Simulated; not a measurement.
# SF₆: crystal structure

SF₆, cubic, space group Im3̄m (No. 229), with a = 6.279 Å. The picture shows the structure after relaxing cell and atoms with PBEsol.

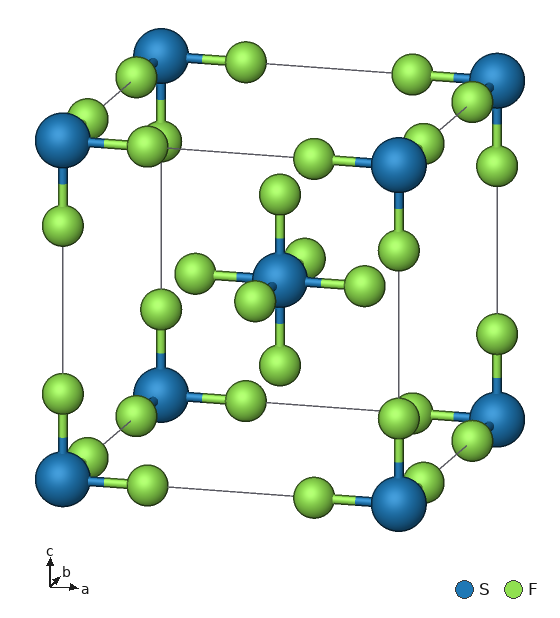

The picture shows more atoms than one cell owns: a corner is shared by eight cells, an edge by four and a face by two. That gives:

| element | place | drawn | share of each | atoms |
| --- | --- | --- | --- | --- |
| S | at a corner | 8 | 1/8 | 1 |
| S | inside | 1 | 1 | 1 |
| F | on an edge | 24 | 1/4 | 6 |
| F | inside | 6 | 1 | 6 |

So the cell holds 2 S and 12 F, which is two formula units of SF₆.

Its volume is 247.51 Å³ and the atoms in it weigh 292.10 u, so the density is 292.10 × 1.6605 / 247.51 = 1.96 g/cm³.

Whether SF₆ takes this structure at room conditions isn't tested here.

Cost of the run (cell relaxation, PBEsol, SF6, 7 atoms, k-mesh 4×4×4, cutoff 420 eV): 2 s of wall time on 4 threads of Intel Xeon Platinum 8488C (Sapphire Rapids), shared host.
